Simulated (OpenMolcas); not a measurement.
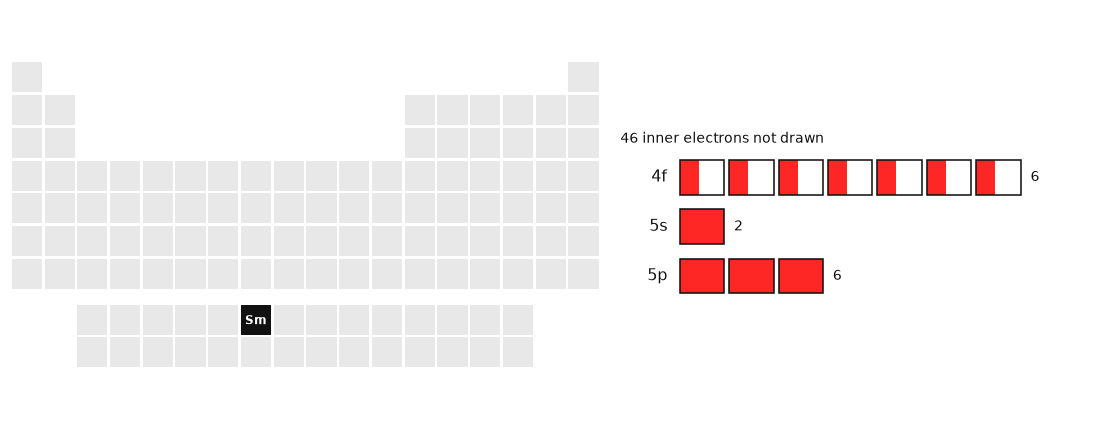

Left, the place of samarium in the periodic table; right, the outer shells of the leading configuration of the lowest level: a box for each of the 2l + 1 orbitals, shaded by the share of the shell that is filled, with the electron count at the right.

Multiconfigurational calculation for Sm²⁺ (part 1 of 2)

Sm²⁺, among 4 point charges of −0.5 e at 3.18 Å, tetrahedron (Td), whose field is part of the energies. Computed at this level: state-averaged CASSCF, active space 6 electrons in the shell 4f, basis ANO-RCC-VDZP, DKH2 scalar Hamiltonian, spin-orbit coupling by RASSI with atomic mean-field integrals (OpenMolcas).

**Input**
```
&GATEWAY
Coord
1

Sm 0.0 0.0 0.0
Basis=ANO-RCC-VDZP
Group=NoSym
NoMove
AngMom=0.0 0.0 0.0
AMFI
XField
4 Angstrom 0
1.835974 1.835974 1.835974 -0.500000
1.835974 -1.835974 -1.835974 -0.500000
-1.835974 1.835974 -1.835974 -0.500000
-1.835974 -1.835974 1.835974 -0.500000
&SEWARD
&RASSCF
FileOrb=start.orb
Symmetry=1
Spin=7
nActEl=6 0 0
Inactive=27
Ras2=7
CIRoot=7 7 1
SDav=7
CIMx=300
Iter=120 100
PrWF=0.3
OrbListing=Nothing
MaxOrb=0
>>> COPY $Project.JobIph JOB001
&RASSCF
FileOrb=start.orb
Symmetry=1
Spin=5
nActEl=6 0 0
Inactive=27
Ras2=7
CIRoot=140 140 1
SDav=140
CIMx=300
Iter=120 100
PrWF=0.3
OrbListing=Nothing
MaxOrb=0
CIOnly
>>> COPY $Project.JobIph JOB002
&RASSCF
FileOrb=start.orb
Symmetry=1
Spin=3
nActEl=6 0 0
Inactive=27
Ras2=7
CIRoot=162 162 1
SDav=588
CIMx=300
Iter=120 100
PrWF=0.3
OrbListing=Nothing
MaxOrb=0
CIOnly
>>> COPY $Project.JobIph JOB003
&RASSCF
FileOrb=start.orb
Symmetry=1
Spin=1
nActEl=6 0 0
Inactive=27
Ras2=7
CIRoot=162 162 1
SDav=490
CIMx=300
Iter=120 100
PrWF=0.3
OrbListing=Nothing
MaxOrb=0
CIOnly
>>> COPY $Project.JobIph JOB004
&RASSI
NrOfJobIphs=3 7 86 75
1 2 3 4 5 6 7
1 2 3 4 5 6 7 8 9 10 11 12 13 14 15 16 17 18 19 20 21 22 23 24 25 26 27
28 29 30 31 32 33 34 35 36 37 38 39 40 41 42 43 44 45 46 47 48 49 50 51
52 53 54 55 56 57 58 59 60 61 62 63 64 65 66 67 68 69 70 71 72 73 74 75
76 77 78 79 80 81 82 83 84 85 86
1 2 3 4 5 6 7 8 9 10 11 12 13 14 15 16 17 18 19 20 21 22 23 24 25 26 27
28 29 30 31 32 33 34 35 36 37 38 39 40 41 42 43 44 45 46 47 48 49 50 51
52 53 54 55 56 57 58 59 60 61 62 63 64 65 66 67 68 69 70 71 72 73 74 75
IphNames
JOB001
JOB002
JOB003
EJob
SpinOrbit
DIPRint=1.0
SOCoupling=1000.0
Subsets=2
Property=9
'ANGMOM' 1 'ANGMOM' 2 'ANGMOM' 3 'MLTPL  1' 1 'MLTPL  1' 2 'MLTPL  1' 3
'AMFI' 1 'AMFI' 2 'AMFI' 3
SOProperty=3
'ANGMOM' 1 'ANGMOM' 2 'ANGMOM' 3
```

The file start.orb holds starting orbitals from an earlier step. A driver script formed the levels outside the program, from RASSI's spin-orbit matrix and the active-space energies, averaged over the components of each term or state.

Hardware: 1 thread of Arm Neoverse V1, 24 GiB of memory available, shared host.

Command:
```bash
OMP_NUM_THREADS=1 MOLCAS_MEM=2252 MOLCAS_PROJECT=a pymolcas a.inp > a.log  # once for each step of the input, in one work folder
```

**Output (extracts)**
```
--- SEWARD ---
Basis set label: SM.ANO-RCC...7S6P4D2F1G.

      Electronic valence basis set:
      ------------------
      Associated Effective Charge  62.000000 au
      Associated Actual Charge     62.000000 au
      Nuclear Model: Point charge

      Shell  nPrim  nBasis  Cartesian Spherical Contaminant
         s      25       7        X
         p      22       6        X
         d      15       4                 X
         f      11       2                 X
         g       4       1                 X
                  Relativistic Douglas-Kroll-Hess integrals:
                    - DKH order of Hamiltonian: 2
                    - DKH order of Properties : 0
                  Atomic mean-field integrals
--- RASSCF ---
Wave function specifications:
      -----------------------------

      Number of closed shell electrons          54
      Number of electrons in active shells       6
      Max number of holes in RAS1 space          0
      Max nr of electrons in RAS3 space          0
      Number of inactive orbitals               27
      Number of active orbitals                  7
      Number of secondary orbitals              34
      Spin quantum number                      3.0
      State symmetry                             1
Orbital specifications:
      -----------------------

      Symmetry species                           1
                                                 a
      Frozen orbitals                            0
      Inactive orbitals                         27
      Active orbitals                            7
      RAS1 orbitals                              0
      RAS2 orbitals                              7
      RAS3 orbitals                              0
      Secondary orbitals                        34
      Deleted orbitals                           0
      Number of basis functions                 68
      Number of CSFs                             7
      Number of root(s) required                 7
      Iter CI   SX   CI       RASSCF       Energy    max ROT     max BLB   max BLB  Level Ln srch  Step   QN
          iter iter root      energy       change     param      element    value   shift minimum  type update
 Nr of preliminary CI iterations:   1
      Total energies have been shifted. Add               -10000.00 au
        1   1    7    0  -418.53806522    0.00E+00  -2.33E-02   26  41 1  5.70E-02*  0.64   0.00    SX    NO
        2   1    7    0  -418.54297646   -4.91E-03* -1.32E-02   16  40 1  3.62E-02*  0.54   0.00    SX    NO
        3   1    6    0  -418.54442292   -1.45E-03* -8.83E-03   23  52 1  2.10E-02*  0.60   0.00    SX    NO
        4   1    7    0  -418.54501718   -5.94E-04*  5.30E-03   18  42 1  1.36E-02*  0.56   0.00    SX    NO
        5   1    6    0  -418.54523066   -2.13E-04* -2.07E-03   23  52 1  8.33E-03*  0.59   0.61    QN   YES
        6   1    6    0  -418.54537182   -1.41E-04*  2.73E-04   25  37 1  3.49E-04*  0.58   1.02    QN   YES
        7   1    5    0  -418.54537255   -7.32E-07*  2.28E-04   27  43 1  1.84E-04*  0.58   1.83    LS   YES
        8   1    5    0  -418.54537274   -1.91E-07*  1.53E-04   27  42 1 -1.68E-04*  0.58   1.00    QN   YES
        9   1    4    0  -418.54537285   -1.13E-07*  7.37E-05   27  42 1 -4.80E-05   0.58   1.48    LS   YES
       10   1    4    0  -418.54537287   -1.33E-08*  5.78E-05   25  37 1 -7.97E-05   0.58   1.00    QN   YES
       11   1    4    0  -418.54537288   -1.47E-08*  6.49E-05   27  39 1 -3.75E-05   0.58   2.03    QN   YES
       12   1    3    0  -418.54537289   -5.55E-09   3.78E-06   26  46 1 -6.83E-06   0.58   1.03    QN   YES
      Convergence after 12 iterations
       13   1    3    0  -418.54537289   -1.29E-10   3.78E-06   25  44 1 -3.60E-06   0.58   1.03    QN   YES
      Natural orbitals and occupation numbers for root  1
      sym 1:   1.000000  -0.000000   1.000000   1.000000   1.000000   1.000000   1.000000
      Natural orbitals and occupation numbers for root  2
      sym 1:   1.000000   1.000000   1.000000   1.000000   1.000000   1.000000   0.000000
      Natural orbitals and occupation numbers for root  3
      sym 1:   1.000000   1.000000   0.000000   1.000000   1.000000   1.000000   1.000000
::    RASSCF root number  1 Total energy: -10418.54548311
::    RASSCF root number  2 Total energy: -10418.54538160
::    RASSCF root number  3 Total energy: -10418.54538160
::    RASSCF root number  4 Total energy: -10418.54538160
::    RASSCF root number  5 Total energy: -10418.54532743
::    RASSCF root number  6 Total energy: -10418.54532743
::    RASSCF root number  7 Total energy: -10418.54532743
--- RASSCF ---
Wave function specifications:
      -----------------------------

      Number of closed shell electrons          54
      Number of electrons in active shells       6
      Max number of holes in RAS1 space          0
      Max nr of electrons in RAS3 space          0
      Number of inactive orbitals               27
      Number of active orbitals                  7
      Number of secondary orbitals              34
      Spin quantum number                      2.0
      State symmetry                             1
Orbital specifications:
      -----------------------

      Symmetry species                           1
                                                 a
      Frozen orbitals                            0
      Inactive orbitals                         27
      Active orbitals                            7
      RAS1 orbitals                              0
      RAS2 orbitals                              7
      RAS3 orbitals                              0
      Secondary orbitals                        34
      Deleted orbitals                           0
      Number of basis functions                 68
      Number of CSFs                           140
      Number of root(s) required               140
      Iter CI   SX   CI       RASSCF       Energy    max ROT     max BLB   max BLB  Level Ln srch  Step   QN
          iter iter root      energy       change     param      element    value   shift minimum  type update
 Nr of preliminary CI iterations:   1
        1   1    0    0-10418.34513751    0.00E+00   0.00E+00   31  56 1 -1.79E-02*  0.00   0.00    SX    NO
      Natural orbitals and occupation numbers for root  1
      sym 1:   0.777803   0.925262   0.904862   0.818540   0.778335   0.914235   0.880964
      Natural orbitals and occupation numbers for root  2
      sym 1:   0.818108   0.811452   0.820321   0.950816   0.950789   0.829973   0.818540
      Natural orbitals and occupation numbers for root  3
      sym 1:   0.786448   0.937251   0.935604   0.874383   0.820215   0.862255   0.783844
::    RASSCF root number  1 Total energy: -10418.44670233
::    RASSCF root number  2 Total energy: -10418.44670233
::    RASSCF root number  3 Total energy: -10418.44667629
::    RASSCF root number  4 Total energy: -10418.44667629
::    RASSCF root number  5 Total energy: -10418.44667629
::    RASSCF root number  6 Total energy: -10418.43227309
::    RASSCF root number  7 Total energy: -10418.43227015
::    RASSCF root number  8 Total energy: -10418.43227015
::    RASSCF root number  9 Total energy: -10418.43227015
::    RASSCF root number 10 Total energy: -10418.43226853
::    RASSCF root number 11 Total energy: -10418.43226853
::    RASSCF root number 12 Total energy: -10418.43218609
::    RASSCF root number 13 Total energy: -10418.43218609
::    RASSCF root number 14 Total energy: -10418.43218609
::    RASSCF root number 15 Total energy: -10418.43216626
::    RASSCF root number 16 Total energy: -10418.43216626
::    RASSCF root number 17 Total energy: -10418.43216626
::    RASSCF root number 18 Total energy: -10418.43213982
::    RASSCF root number 19 Total energy: -10418.43213982
::    RASSCF root number 20 Total energy: -10418.43213337
::    RASSCF root number 21 Total energy: -10418.43213337
::    RASSCF root number 22 Total energy: -10418.43213337
::    RASSCF root number 23 Total energy: -10418.42712568
::    RASSCF root number 24 Total energy: -10418.42712568
::    RASSCF root number 25 Total energy: -10418.42712568
::    RASSCF root number 26 Total energy: -10418.42709005
::    RASSCF root number 27 Total energy: -10418.42709005
::    RASSCF root number 28 Total energy: -10418.42707251
::    RASSCF root number 29 Total energy: -10418.42707251
::    RASSCF root number 30 Total energy: -10418.42707251
--- RASSCF ---
Wave function specifications:
      -----------------------------

      Number of closed shell electrons          54
      Number of electrons in active shells       6
      Max number of holes in RAS1 space          0
      Max nr of electrons in RAS3 space          0
      Number of inactive orbitals               27
      Number of active orbitals                  7
      Number of secondary orbitals              34
      Spin quantum number                      1.0
      State symmetry                             1
Orbital specifications:
      -----------------------

      Symmetry species                           1
                                                 a
      Frozen orbitals                            0
      Inactive orbitals                         27
      Active orbitals                            7
      RAS1 orbitals                              0
      RAS2 orbitals                              7
      RAS3 orbitals                              0
      Secondary orbitals                        34
      Deleted orbitals                           0
      Number of basis functions                 68
      Number of CSFs                           588
      Number of root(s) required               162
      Iter CI   SX   CI       RASSCF       Energy    max ROT     max BLB   max BLB  Level Ln srch  Step   QN
          iter iter root      energy       change     param      element    value   shift minimum  type update
 Nr of preliminary CI iterations:   1
        1   1    0    0-10418.33882353    0.00E+00   0.00E+00   31  56 1 -1.90E-02*  0.00   0.00    SX    NO
      Natural orbitals and occupation numbers for root  1
      sym 1:   0.852043   0.852722   0.853783   0.862896   0.857416   0.857331   0.863810
      Natural orbitals and occupation numbers for root  2
      sym 1:   0.863849   0.850951   0.862396   0.857196   0.857520   0.853810   0.854279
      Natural orbitals and occupation numbers for root  3
      sym 1:   0.851525   0.862707   0.863825   0.853130   0.857247   0.854056   0.857510
::    RASSCF root number  1 Total energy: -10418.36322038
::    RASSCF root number  2 Total energy: -10418.36322038
::    RASSCF root number  3 Total energy: -10418.36322038
::    RASSCF root number  4 Total energy: -10418.35799326
::    RASSCF root number  5 Total energy: -10418.35799326
::    RASSCF root number  6 Total energy: -10418.35799326
::    RASSCF root number  7 Total energy: -10418.35799294
::    RASSCF root number  8 Total energy: -10418.35799294
::    RASSCF root number  9 Total energy: -10418.35799106
::    RASSCF root number 10 Total energy: -10418.35799106
::    RASSCF root number 11 Total energy: -10418.35799106
::    RASSCF root number 12 Total energy: -10418.35798850
::    RASSCF root number 13 Total energy: -10418.35798850
::    RASSCF root number 14 Total energy: -10418.35798850
::    RASSCF root number 15 Total energy: -10418.35798167
::    RASSCF root number 16 Total energy: -10418.35797665
::    RASSCF root number 17 Total energy: -10418.35797665
::    RASSCF root number 18 Total energy: -10418.35797665
::    RASSCF root number 19 Total energy: -10418.35797543
::    RASSCF root number 20 Total energy: -10418.35797543
::    RASSCF root number 21 Total energy: -10418.35795137
::    RASSCF root number 22 Total energy: -10418.35795137
::    RASSCF root number 23 Total energy: -10418.35795137
::    RASSCF root number 24 Total energy: -10418.35795110
::    RASSCF root number 25 Total energy: -10418.35795110
::    RASSCF root number 26 Total energy: -10418.35795110
::    RASSCF root number 27 Total energy: -10418.35417775
::    RASSCF root number 28 Total energy: -10418.35417775
::    RASSCF root number 29 Total energy: -10418.35417775
::    RASSCF root number 30 Total energy: -10418.35417406
--- RASSCF ---
Wave function specifications:
      -----------------------------

      Number of closed shell electrons          54
      Number of electrons in active shells       6
      Max number of holes in RAS1 space          0
      Max nr of electrons in RAS3 space          0
      Number of inactive orbitals               27
      Number of active orbitals                  7
      Number of secondary orbitals              34
      Spin quantum number                      0.0
      State symmetry                             1
Orbital specifications:
      -----------------------

      Symmetry species                           1
                                                 a
      Frozen orbitals                            0
      Inactive orbitals                         27
      Active orbitals                            7
      RAS1 orbitals                              0
      RAS2 orbitals                              7
      RAS3 orbitals                              0
      Secondary orbitals                        34
      Deleted orbitals                           0
      Number of basis functions                 68
      Number of CSFs                           490
      Number of root(s) required               162
      Iter CI   SX   CI       RASSCF       Energy    max ROT     max BLB   max BLB  Level Ln srch  Step   QN
          iter iter root      energy       change     param      element    value   shift minimum  type update
 Nr of preliminary CI iterations:   1
        1   1    0    0-10418.29166480    0.00E+00   0.00E+00   31  56 1 -2.34E-02*  0.00   0.00    SX    NO
      Natural orbitals and occupation numbers for root  1
      sym 1:   0.857058   0.854877   0.857983   0.857058   0.857058   0.857983   0.857983
      Natural orbitals and occupation numbers for root  2
      sym 1:   0.894408   0.476215   0.946854   0.894408   0.894408   0.946854   0.946854
      Natural orbitals and occupation numbers for root  3
      sym 1:   0.940804   0.455599   0.917484   0.825707   0.880717   0.990744   0.988945
::    RASSCF root number  1 Total energy: -10418.32548199
::    RASSCF root number  2 Total energy: -10418.32136757
::    RASSCF root number  3 Total energy: -10418.32136590
::    RASSCF root number  4 Total energy: -10418.32136590
::    RASSCF root number  5 Total energy: -10418.32136590
::    RASSCF root number  6 Total energy: -10418.32136397
::    RASSCF root number  7 Total energy: -10418.32136397
::    RASSCF root number  8 Total energy: -10418.32136397
::    RASSCF root number  9 Total energy: -10418.32136158
::    RASSCF root number 10 Total energy: -10418.32132898
::    RASSCF root number 11 Total energy: -10418.32132898
::    RASSCF root number 12 Total energy: -10418.32132898
::    RASSCF root number 13 Total energy: -10418.32132548
::    RASSCF root number 14 Total energy: -10418.32132548
::    RASSCF root number 15 Total energy: -10418.32131193
::    RASSCF root number 16 Total energy: -10418.32131193
::    RASSCF root number 17 Total energy: -10418.32131193
::    RASSCF root number 18 Total energy: -10418.32130355
::    RASSCF root number 19 Total energy: -10418.32130355
::    RASSCF root number 20 Total energy: -10418.32130355
::    RASSCF root number 21 Total energy: -10418.32127611
::    RASSCF root number 22 Total energy: -10418.32127611
::    RASSCF root number 23 Total energy: -10418.32127538
::    RASSCF root number 24 Total energy: -10418.32127538
::    RASSCF root number 25 Total energy: -10418.32127538
::    RASSCF root number 26 Total energy: -10418.32127411
::    RASSCF root number 27 Total energy: -10418.31603018
::    RASSCF root number 28 Total energy: -10418.31603018
::    RASSCF root number 29 Total energy: -10418.31602889
::    RASSCF root number 30 Total energy: -10418.31602889
```

(Continued in part 2.) Outcome of the run: converged.

Timing: the OpenMolcas run behind this took 2 min on one thread of Arm Neoverse V1. The machine was shared, so the time is rough.
